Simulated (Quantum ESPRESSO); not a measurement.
# Monolayer ZrS3: surface electronic structure, part 4 of 6

Aim: the bands that angle-resolved photoemission would see on monolayer ZrS3, and the vacuum level.

Quantum ESPRESSO 7.5; DFT, PBEsol, plane waves, ultrasoft GBRV pseudopotentials, scalar-relativistic.

So far, gap on the k-mesh (eV): step 2 (the crystal that the slab is cut from) 1.05.

## (6) Projected DOS and spectra

projwfc.x splits the states by atom and shell, which the spectra need, since each shell has its own cross section.

The input, projwfc.in:

```
&projwfc
  prefix = 'pes'
  outdir = './tmp'
  filpdos = 'pes'
  ngauss = 0
  degauss = 0.00882
  DeltaE = 0.05
  Emin = -29.52
  Emax = 12.48
/
```

Command:

```
$ OMP_NUM_THREADS=1 mpirun -n 8 projwfc.x -in projwfc.in > projwfc.out
```

The program printed:

```text
[banner, memory and clock lines left out]
Program PROJWFC v.7.5 starts

          URL

     ./tmp/pes.save/

     IMPORTANT: XC functional enforced from input :
     Exchange-correlation= PBESOL
                           (   1   4  10   8   0   0   0)
     Any further DFT definition will be discarded
     Please, verify this is what you really want

     negative rho (up, down):  1.273E-01 0.000E+00

     Gaussian broadening (read from input): ngauss,degauss=   0    0.008820

     Calling projwave ....
     one sub-group per band group will be used

     linear algebra parallelized on   4 procs

  Problem Sizes
  natomwfc =           50
  nx       =           25
  nbnd     =           38
  nkstot   =           20
  npwx     =         1388
  nkb      =          144

     Atomic states used for projection
     (read from pseudopotential files):

     state #   1: atom   1 (S  ), wfc  1 (l=0 m= 1)
     state #   2: atom   1 (S  ), wfc  2 (l=1 m= 1)
     state #   3: atom   1 (S  ), wfc  2 (l=1 m= 2)
     state #   4: atom   1 (S  ), wfc  2 (l=1 m= 3)
     state #   5: atom   2 (S  ), wfc  1 (l=0 m= 1)
     state #   6: atom   2 (S  ), wfc  2 (l=1 m= 1)
     state #   7: atom   2 (S  ), wfc  2 (l=1 m= 2)
     state #   8: atom   2 (S  ), wfc  2 (l=1 m= 3)
     state #   9: atom   3 (Zr ), wfc  1 (l=0 m= 1)
     state #  10: atom   3 (Zr ), wfc  2 (l=1 m= 1)
     state #  11: atom   3 (Zr ), wfc  2 (l=1 m= 2)
     state #  12: atom   3 (Zr ), wfc  2 (l=1 m= 3)
     state #  13: atom   3 (Zr ), wfc  3 (l=2 m= 1)
     state #  14: atom   3 (Zr ), wfc  3 (l=2 m= 2)
     state #  15: atom   3 (Zr ), wfc  3 (l=2 m= 3)
     state #  16: atom   3 (Zr ), wfc  3 (l=2 m= 4)
     state #  17: atom   3 (Zr ), wfc  3 (l=2 m= 5)
     state #  18: atom   3 (Zr ), wfc  4 (l=0 m= 1)
     state #  19: atom   3 (Zr ), wfc  5 (l=1 m= 1)
     state #  20: atom   3 (Zr ), wfc  5 (l=1 m= 2)
     state #  21: atom   3 (Zr ), wfc  5 (l=1 m= 3)
     state #  22: atom   4 (S  ), wfc  1 (l=0 m= 1)
     state #  23: atom   4 (S  ), wfc  2 (l=1 m= 1)
     state #  24: atom   4 (S  ), wfc  2 (l=1 m= 2)
     state #  25: atom   4 (S  ), wfc  2 (l=1 m= 3)
     state #  26: atom   5 (S  ), wfc  1 (l=0 m= 1)
     state #  27: atom   5 (S  ), wfc  2 (l=1 m= 1)
     state #  28: atom   5 (S  ), wfc  2 (l=1 m= 2)
     state #  29: atom   5 (S  ), wfc  2 (l=1 m= 3)
     state #  30: atom   6 (Zr ), wfc  1 (l=0 m= 1)
     state #  31: atom   6 (Zr ), wfc  2 (l=1 m= 1)
     state #  32: atom   6 (Zr ), wfc  2 (l=1 m= 2)
     state #  33: atom   6 (Zr ), wfc  2 (l=1 m= 3)
     state #  34: atom   6 (Zr ), wfc  3 (l=2 m= 1)
     state #  35: atom   6 (Zr ), wfc  3 (l=2 m= 2)
     state #  36: atom   6 (Zr ), wfc  3 (l=2 m= 3)
     state #  37: atom   6 (Zr ), wfc  3 (l=2 m= 4)
     state #  38: atom   6 (Zr ), wfc  3 (l=2 m= 5)
     state #  39: atom   6 (Zr ), wfc  4 (l=0 m= 1)
     state #  40: atom   6 (Zr ), wfc  5 (l=1 m= 1)
     state #  41: atom   6 (Zr ), wfc  5 (l=1 m= 2)
     state #  42: atom   6 (Zr ), wfc  5 (l=1 m= 3)
     state #  43: atom   7 (S  ), wfc  1 (l=0 m= 1)
     state #  44: atom   7 (S  ), wfc  2 (l=1 m= 1)
     state #  45: atom   7 (S  ), wfc  2 (l=1 m= 2)
     state #  46: atom   7 (S  ), wfc  2 (l=1 m= 3)
     state #  47: atom   8 (S  ), wfc  1 (l=0 m= 1)
     state #  48: atom   8 (S  ), wfc  2 (l=1 m= 1)
     state #  49: atom   8 (S  ), wfc  2 (l=1 m= 2)
     state #  50: atom   8 (S  ), wfc  2 (l=1 m= 3)

 k =   0.0000000000  0.0000000000  0.0000000000
==== e(   1) =   -48.36971 eV ====
     psi = 0.490*[#   9]+0.482*[#  30]+0.005*[#  40]+0.005*[#  19]+0.003*[#  18]
          +0.003*[#  39]+0.001*[#   2]+0.001*[#   6]+0.001*[#  44]+0.001*[#  48]

    |psi|^2 = 1.000
==== e(   2) =   -48.36531 eV ====
     psi = 0.481*[#  30]+0.473*[#   9]+0.009*[#  19]+0.009*[#  40]+0.005*[#  23]
          +0.005*[#  27]+0.002*[#   2]+0.002*[#   6]+0.002*[#  18]+0.002*[#  44]
          +0.002*[#  48]+0.002*[#  39]
    |psi|^2 = 1.000
==== e(   3) =   -26.62811 eV ====
     psi = 0.483*[#  10]+0.483*[#  31]+0.003*[#  19]+0.003*[#  40]+0.003*[#  22]
          +0.003*[#  26]+0.003*[#  23]+0.003*[#  27]+0.002*[#   1]+0.002*[#   5]
          +0.002*[#  43]+0.002*[#  47]+0.001*[#   3]+0.001*[#   7]+0.001*[#  45]
          +0.001*[#  49]
    |psi|^2 = 1.000
==== e(   4) =   -26.57073 eV ====
     psi = 0.489*[#  31]+0.489*[#  10]+0.002*[#   1]+0.002*[#   5]+0.002*[#  43]
          +0.002*[#  47]+0.001*[#  23]+0.001*[#  27]+0.001*[#  18]+0.001*[#  39]
          +0.001*[#   3]+0.001*[#   7]
    |psi|^2 = 1.000
==== e(   5) =   -26.44514 eV ====
     psi = 0.483*[#  12]+0.482*[#  33]+0.010*[#  21]+0.010*[#  42]+0.004*[#  25]
          +0.004*[#  29]+0.002*[#   4]+0.002*[#   8]+0.002*[#  46]+0.002*[#  50]

    |psi|^2 = 1.000
==== e(   6) =   -26.43117 eV ====
     psi = 0.490*[#  33]+0.488*[#  12]+0.007*[#  21]+0.007*[#  42]+0.002*[#   4]
          +0.002*[#   8]+0.002*[#  46]+0.002*[#  50]
    |psi|^2 = 1.000
==== e(   7) =   -26.38741 eV ====
     psi = 0.484*[#  11]+0.483*[#  32]+0.012*[#  24]+0.012*[#  28]+0.001*[#   2]
          +0.001*[#   6]+0.001*[#  44]+0.001*[#  48]
    |psi|^2 = 1.000
==== e(   8) =   -26.35010 eV ====
     psi = 0.490*[#  32]+0.489*[#  11]+0.004*[#  24]+0.004*[#  28]+0.002*[#  20]
          +0.002*[#  41]+0.001*[#   2]+0.001*[#   6]+0.001*[#  44]+0.001*[#  48]

    |psi|^2 = 1.000
==== e(   9) =   -14.95534 eV ====
     psi = 0.160*[#  43]+0.160*[#  47]+0.159*[#   1]+0.159*[#   5]+0.108*[#  39]
          +0.107*[#  18]+0.017*[#  22]+0.017*[#  26]+0.015*[#   3]+0.015*[#   7]
          +0.015*[#  45]+0.015*[#  49]+0.013*[#  40]+0.012*[#  19]+0.004*[#  16]
          +0.004*[#  37]+0.003*[#   9]+0.003*[#  30]+0.003*[#  10]+0.003*[#  31]

    |psi|^2 = 0.995
==== e(  10) =   -14.83225 eV ====
     psi = 0.161*[#   1]+0.162*[#   5]+0.161*[#  43]+0.161*[#  47]+0.081*[#  19]
          +0.081*[#  40]+0.041*[#  18]+0.041*[#  39]+0.018*[#   3]+0.018*[#   7]
          +0.018*[#  45]+0.018*[#  49]+0.006*[#  10]+0.006*[#  16]+0.006*[#  31]
          +0.006*[#  37]+0.004*[#   9]+0.004*[#  30]+0.002*[#  23]+0.002*[#  27]

    |psi|^2 = 0.994
==== e(  11) =   -12.53593 eV ====
     psi = 0.262*[#  22]+0.262*[#  26]+0.116*[#  19]+0.116*[#  40]+0.067*[#  18]
          +0.067*[#  39]+0.014*[#   1]+0.014*[#   5]+0.014*[#  43]+0.014*[#  47]
          +0.010*[#  10]+0.010*[#  31]+0.004*[#  16]+0.004*[#  37]+0.004*[#   9]
          +0.004*[#  30]+0.003*[#   3]+0.003*[#   7]+0.003*[#  45]+0.003*[#  49]

    |psi|^2 = 0.998
==== e(  12) =   -11.38039 eV ====
     psi = 0.395*[#  22]+0.395*[#  26]+0.063*[#  16]+0.063*[#  37]+0.022*[#  13]
[...]
+0.002*[#  45]+0.002*[#  49]
    |psi|^2 = 0.999
==== e(  13) =    -9.98052 eV ====
[...]
+0.159*[#  17]
[...]
+0.003*[#   3]+0.003*[#   7]+0.003*[#  45]+0.003*[#  49]
[...]
+0.001*[#  12]+0.001*[#  33]
[...]
+0.001*[#  47]+0.001*[#  49]
[...]
+0.005*[#  22]+0.005*[#  26]+0.003*[#  18]+0.003*[#  39]
[...]
+0.094*[#  50]
[...]
+0.005*[#  47]
[...]
+0.002*[#   2]+0.001*[#   6]+0.001*[#  44]+0.001*[#  48]
[...]
+0.080*[#  46]
[...]
+0.002*[#  40]
[...]
k =   0.0000000000  0.1758816051  0.0000000000
[...]
+0.001*[#   2]+0.001*[#   6]+0.001*[#  44]+0.001*[#  48]
[...]
+0.002*[#  43]+0.002*[#  47]
[...]
+0.001*[#  49]
[...]
+0.002*[#  46]+0.002*[#  50]+0.001*[#  23]+0.001*[#  27]
[...]
psi = 0.484*[#  11]+0.483*[#  32]+0.012*[#  24]+0.012*[#  28]
[...]
+0.003*[#  41]
[...]
+0.002*[#  33]
[...]
+0.001*[#  33]
[...]
+0.003*[#   3]+0.003*[#   7]+0.003*[#  45]+0.003*[#  49]
[...]
+0.002*[#   3]+0.002*[#   7]+0.002*[#  45]+0.002*[#  49]
[...]
+0.001*[#  32]
[...]
+0.001*[#  32]
[...]
+0.002*[#  44]+0.002*[#  48]+0.002*[#  16]+0.002*[#  37]
[...]
+0.002*[#   6]+0.002*[#  44]+0.002*[#   2]+0.002*[#  48]
[...]
+0.001*[#  12]+0.001*[#  33]
[...]
+0.001*[#  16]+0.001*[#  37]+0.001*[#  22]+0.001*[#  26]
[...]
+0.001*[#   7]+0.001*[#  13]+0.001*[#  34]
[...]
+0.002*[#  19]+0.002*[#  40]+0.002*[#  43]+0.002*[#  47]
[...]
+0.004*[#  45]+0.004*[#  49]+0.002*[#  12]+0.002*[#  33]
[...]
+0.013*[#  24]+0.013*[#  28]
[...]
+0.002*[#  43]+0.002*[#  47]
[...]
+0.002*[#  38]+0.003*[#  45]
[...]
+0.001*[#  47]+0.001*[#  18]+0.001*[#  39]
[...]
+0.002*[#   5]+0.002*[#  43]
[...]
+0.002*[#  43]+0.002*[#  47]
[...]
+0.003*[#  49]+0.001*[#   4]+0.001*[#  50]
[...]
k =   0.0000000000  0.3517632103  0.0000000000
[...]
+0.002*[#  49]+0.001*[#  12]+0.001*[#  33]
[...]
+0.003*[#  50]+0.002*[#   8]+0.002*[#  46]
[...]
+0.014*[#  48]+0.001*[#  11]+0.001*[#  32]
[...]
+0.001*[#   1]+0.001*[#   5]+0.001*[#  25]
[...]
+0.012*[#  48]+0.001*[#  17]+0.001*[#  38]
[...]
k =   0.0000000000  0.5276448154  0.0000000000
[...]
+0.004*[#  37]+0.003*[#  18]+0.003*[#  39]
[...]
+0.001*[#  40]+0.001*[#  15]+0.001*[#  36]
[...]
+0.001*[#   5]+0.001*[#  43]+0.001*[#  47]
[...]
+0.001*[#   5]+0.001*[#  43]+0.001*[#  47]
[...]
+0.003*[#   7]+0.003*[#  45]+0.003*[#  49]
[...]
k =   0.0000000000 -0.7035264206  0.0000000000
[...]
k =   0.1666666667  0.0000000000  0.0000000000
[...]
k =   0.1666666667  0.1758816051  0.0000000000
[...]
[... cut ...]
]+0.003*[#  39]+0.002*[#  16]+0.002*[#  37]
[...]
+0.001*[#  49]
[...]
+0.002*[#  40]
[...]
k =   0.3333333333 -0.7035264206  0.0000000000
[...]
+0.003*[#  33]+0.002*[#  24]
[...]
+0.003*[#  12]+0.002*[#  28]
[...]
+0.003*[#   8]+0.003*[#  23]+0.002*[#  42]+0.001*[#  20]
[...]
+0.003*[#  50]+0.003*[#  27]+0.002*[#  21]+0.001*[#  41]
[...]
+0.001*[#  29]+0.001*[#  13]
[...]
+0.001*[#  25]+0.001*[#  34]
[...]
+0.001*[#  26]
[...]
+0.001*[#  42]
[...]
+0.005*[#  27]+0.002*[#  40]+0.001*[#  15]+0.001*[#  21]
[...]
+0.005*[#  23]+0.002*[#  19]+0.001*[#  36]+0.001*[#  42]
[...]
+0.002*[#  12]+0.001*[#  32]+0.001*[#  39]
[...]
+0.002*[#  33]+0.001*[#  11]+0.001*[#  18]
[...]
+0.001*[#  20]+0.001*[#  10]
[...]
+0.001*[#  41]+0.001*[#  31]
[...]
+0.002*[#  10]+0.001*[#  22]
[...]
+0.002*[#  31]+0.001*[#  26]
[...]
+0.002*[#  43]+0.002*[#  47]+0.002*[#  38]
[...]
+0.002*[#   1]+0.002*[#   5]+0.002*[#  17]
[...]
+0.004*[#  38]+0.004*[#  42]+0.004*[#  22]+0.003*[#  11]
[...]
+0.004*[#  17]+0.004*[#  21]+0.004*[#  26]+0.003*[#  32]
[...]
+0.001*[#  21]
[...]
+0.001*[#  42]
[...]
+0.001*[#  27]
[...]
+0.001*[#  23]
[...]
+0.005*[#   5]+0.002*[#  27]+0.002*[#  15]
[...]
+0.005*[#  47]+0.002*[#  23]+0.002*[#  36]
[...]
psi = 0.564*[#  34]+0.296*[#  37]+0.033*[#  25]+0.025*[#  39]+0.016*[#  35]
[...]
+0.002*[#  40]+0.002*[#   2]+0.002*[#   6]
    |psi|^2 = 0.980
==== e(  36) =     3.67257 eV ====
     psi = 0.564*[#  13]+0.296*[#  16]+0.033*[#  29]+0.025*[#  18]+0.016*[#  14]
[...]
+0.002*[#  38]+0.002*[#  44]+0.002*[#  48]
    |psi|^2 = 0.980
==== e(  37) =     4.37352 eV ====
     psi = 0.205*[#  35]+0.167*[#  17]+0.115*[#  37]+0.067*[#  15]+0.046*[#   7]
[...]
+0.011*[#  21]+0.006*[#  26]+0.004*[#  41]+0.002*[#  34]
    |psi|^2 = 0.927
==== e(  38) =     4.37357 eV ====
     psi = 0.204*[#  14]+0.168*[#  38]+0.115*[#  16]+0.067*[#  36]+0.046*[#  45]
[...]
+0.011*[#  42]+0.006*[#  22]+0.004*[#  20]+0.002*[#  13]
    |psi|^2 = 0.927

 k =  -0.5000000000  0.0000000000  0.0000000000
==== e(   1) =   -48.36738 eV ====
     psi = 0.959*[#   9]+0.012*[#  41]+0.007*[#  24]+0.006*[#  27]+0.003*[#   2]
          +0.003*[#   6]+0.002*[#   3]+0.002*[#   7]+0.002*[#  30]+0.002*[#  16]

    |psi|^2 = 1.000
==== e(   2) =   -48.36735 eV ====
     psi = 0.959*[#  30]+0.012*[#  20]+0.007*[#  28]+0.006*[#  23]+0.003*[#  44]
          +0.003*[#  48]+0.002*[#   9]+0.002*[#  49]+0.002*[#  37]+0.002*[#  45]

    |psi|^2 = 1.000
==== e(   3) =   -26.60331 eV ====
     psi = 0.546*[#  10]+0.398*[#  31]+0.013*[#  32]+0.009*[#  11]+0.003*[#  41]
          +0.003*[#  26]+0.002*[#  20]+0.002*[#   1]+0.002*[#   5]+0.002*[#  27]
          +0.002*[#   7]+0.002*[#  22]+0.001*[#   3]+0.002*[#  43]+0.002*[#  47]
          +0.001*[#  23]+0.001*[#  24]+0.001*[#  45]+0.001*[#  28]+0.001*[#  49]

    |psi|^2 = 1.000
==== e(   4) =   -26.60321 eV ====
     psi = 0.546*[#  31]+0.399*[#  10]+0.013*[#  11]+0.009*[#  32]+0.003*[#  20]
          +0.003*[#  22]+0.002*[#  41]+0.002*[#  43]+0.002*[#  47]+0.002*[#  23]
          +0.002*[#  26]+0.002*[#  49]+0.002*[#   1]+0.002*[#   5]+0.001*[#  27]
          +0.001*[#  28]+0.001*[#  45]+0.001*[#   3]+0.001*[#   7]+0.001*[#  24]

    |psi|^2 = 1.000
==== e(   5) =   -26.43783 eV ====
     psi = 0.930*[#  12]+0.041*[#  33]+0.017*[#  21]+0.004*[#
```

It took 1.4 s on 8 MPI ranks of Arm Neoverse V2, shared host; 10 s of CPU time.

This step gave:

```yaml
zero_of_energy: valence-band maximum
gap_from_the_dos_mesh: 0.918 eV
share_of_occupied_states_in_no_projected_shell: 0.0051 of the occupied states in the window
```

The DOS has structure finer than the step of the table below, so its rows give means over 2.5 eV, whole bins alone (the curve runs from -28.6 to 3.31 eV). Peaks (eV: height): total -26.59: 28.9, -14.59: 8.81, -4.09: 10.8, -0.99: 10.8; S 3p -4.09: 8.03, -3.69: 6.21, -1.59: 5.35, -0.99: 8.32; S 3s -14.59: 5.86, -11.59: 3.93, -10.69: 3.96, -10.19: 3.74; Zr 4d -0.89: 1.98, 1.51: 1.73, 1.91: 1.84, 2.61: 2.31; Zr 5p -14.59: 1.16, -11.69: 0.855, -4.09: 0.699, -0.99: 0.243.

The DOS by E, zero at the valence-band maximum; means over each step; values in states/eV/cell:

| E (eV) | total | S 3p | S 3s | Zr 4d | Zr 5p | Zr 5s | Zr 4p |
| --- | --- | --- | --- | --- | --- | --- | --- |
| -25.0 | 0.144 | 0.00213 | 4.4e-4 | 7.2e-5 | 8.1e-4 | 4.9e-5 | 0.141 |
| -22.5 | 0 | 0 | 0 | 0 | 0 | 0 | 0 |
| -20.0 | 0 | 0 | 0 | 0 | 0 | 0 | 0 |
| -17.5 | 0 | 0 | 0 | 0 | 0 | 0 | 0 |
| -15.0 | 1.60 | 0.170 | 1.06 | 0.0726 | 0.201 | 0.0897 | 0 |
| -12.5 | 1.59 | 0.0192 | 1.07 | 0.129 | 0.308 | 0.0631 | 0 |
| -10.0 | 1.61 | 0.142 | 1.30 | 0.113 | 0.0530 | 0.00223 | 0 |
| -7.5 | 8.7e-5 | 7.1e-5 | 0 | 7.9e-6 | 2.1e-6 | 9.7e-7 | 0 |
| -5.0 | 4.09 | 3.05 | 0.183 | 0.487 | 0.178 | 0.153 | 0 |
| -2.5 | 5.73 | 4.33 | 0.141 | 0.988 | 0.173 | 0.0442 | 0 |
| 0.0 | 3.07 | 2.37 | 0.0354 | 0.559 | 0.0581 | 0.0250 | 0 |

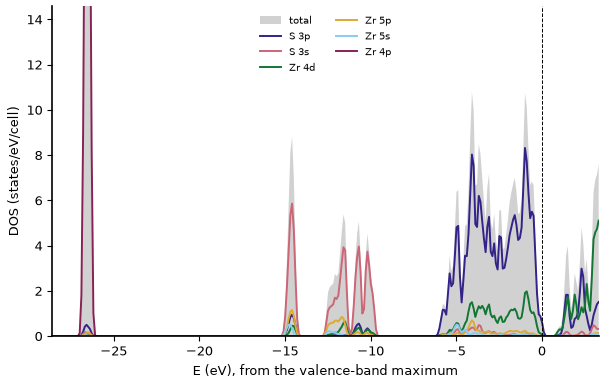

DOS, plotted against E. The peaks of deep states run off the scale.

Simulated valence spectra by photon energy, shown to 13 eV, since a deeper line would dwarf them at some energies; the 100 % can be that line's tail at the edge; this run's widths, added to any smearing of the DOS itself: Gaussian 0.35 eV, Lorentzian 0.2 eV plus 0.03 an eV of depth. Table of intensity by binding energy, zero at the valence-band maximum; values in % of the maximum within 13 eV:

```
binding energy (eV)  21.2 eV  100 eV  1486.7 eV  9251.7 eV
                  0     17.3    18.2       16.6       3.87
                  2     66.2    62.9       63.0       15.0
                  4     85.1    95.3       91.7       31.7
                  6     9.14    13.4       12.4       5.85
                  8    0.910    2.41       4.93       4.30
                 10        -    34.1       81.9       82.4
                 12        -    21.6       78.2       81.8
```

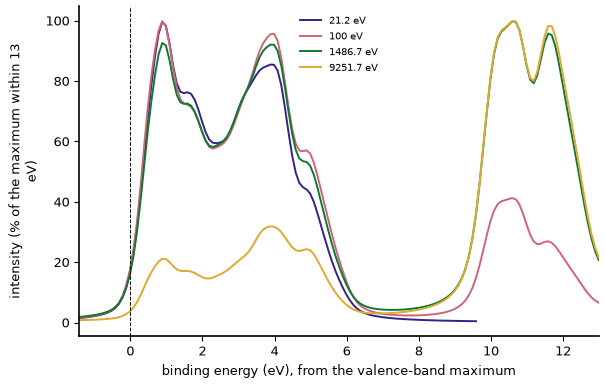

Intensity, plotted against binding energy.

Maxima picked by a test of local sharpness, so broad peaks and shoulders can be missing; peaks within 0.45 eV of a curve's cut are left out. Valence peaks, by row:

```csv
photon energy (eV),binding energy (eV),height (% of the maximum within 13 eV),main shell,its share (%)
21.2,3.961,85.58,S 3p,57.8
21.2,0.9106,100,S 3p,54.39
100,26.56,33.13,Zr 4p,92.59
100,14.61,44.31,S 3s,84.6
100,11.56,26.97,S 3s,92.11
100,10.61,41.26,S 3s,87.58
100,3.961,95.89,S 3p,92.19
100,0.9106,100,S 3p,95.71
1487,26.56,649.7,Zr 4p,99.5
1487,14.61,102.4,S 3s,89.39
1487,11.61,96.08,S 3s,90.11
1487,10.66,100,S 3s,91.72
1487,3.961,92.23,S 3p,56.98
1487,0.9106,93.02,S 3p,62.46
9252,26.56,596.6,Zr 4p,99.59
9252,14.61,104.7,S 3s,92.51
9252,11.61,98.73,S 3s,95.28
9252,10.61,100,S 3s,97.52
9252,4.911,24.37,S 3s,40.63
9252,3.911,31.88,S 3s,46.82
9252,0.9106,21.25,S 3p,47.33
```

The intensity has structure finer than the step of the table below, so its rows give means over 2.5 eV, whole bins alone (the curve runs from -28.6 to 1.41 eV). Peaks (eV: height): S K-beta -3.89: 95.3, -0.99: 100.0; S K-beta, E along x -14.59: 14.6, -3.89: 83.9; S K-beta, E along y -3.69: 106, -1.69: 117; S K-beta, E along z -3.09: 102, -0.89: 153; S L2,3 -14.59: 99.3, -11.59: 90.8, -10.69: 92.0, -3.69: 14.4.

Shapes are the site's partial DOS without matrix elements, which overweights lines from ligand s bands. Table of intensity by emission energy less the core level's binding energy, zero at the valence-band maximum; means over each step; values in % of the unpolarised maximum:

| emission energy less the core level's binding energy (eV) | S K-beta | S K-beta, E along x | S K-beta, E along y | S K-beta, E along z | S L2,3 | Zr L-beta2 |
| --- | --- | --- | --- | --- | --- | --- |
| -25.0 | 0.628 | 0.609 | 0.700 | 0.575 | 0.432 | 0.661 |
| -22.5 | 0.234 | 0.269 | 0.222 | 0.211 | 0.288 | 0.745 |
| -20.0 | 0.275 | 0.374 | 0.227 | 0.224 | 0.527 | 1.11 |
| -17.5 | 0.504 | 0.920 | 0.294 | 0.297 | 1.73 | 2.25 |
| -15.0 | 2.99 | 8.01 | 0.462 | 0.499 | 38.9 | 7.81 |
| -12.5 | 1.83 | 3.78 | 0.860 | 0.841 | 42.9 | 14.3 |
| -10.0 | 3.49 | 7.52 | 1.43 | 1.52 | 53.0 | 15.8 |
| -7.5 | 4.85 | 6.64 | 4.03 | 3.89 | 1.97 | 12.2 |
| -5.0 | 56.0 | 63.7 | 54.4 | 49.9 | 7.85 | 55.9 |
| -2.5 | 84.0 | 59.2 | 97.3 | 95.6 | 6.01 | 98.4 |
| 0.0 | 44.9 | 18.2 | 52.0 | 64.5 | 1.57 | 55.0 |

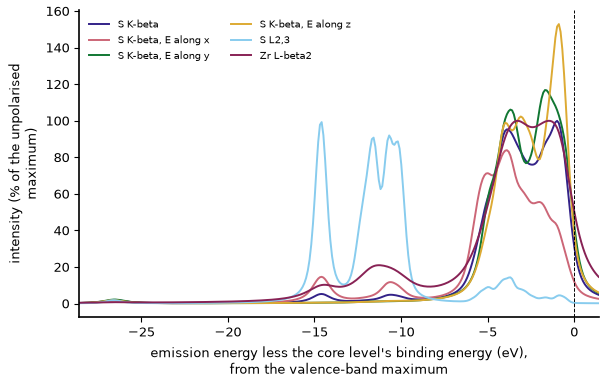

Intensity, plotted against emission energy less the core level's binding energy.

(Part 4 of 6 ends here.)

[Logs are printed without paths, hosts, clocks, repeated set-up lines and the standing remarks that a program may print on its own settings, such as how far it seeks lower states.]

[Hosts, paths, dates, database ids (printed as entryN), source tags and the programs' standing remarks are cut or masked in the printed files.]

[Maps of the electrostatic potential energy from the unnamed code leave out the sawtooth potential of an applied field or a dipole correction, so their vacuum need not be flat; work functions include it.]
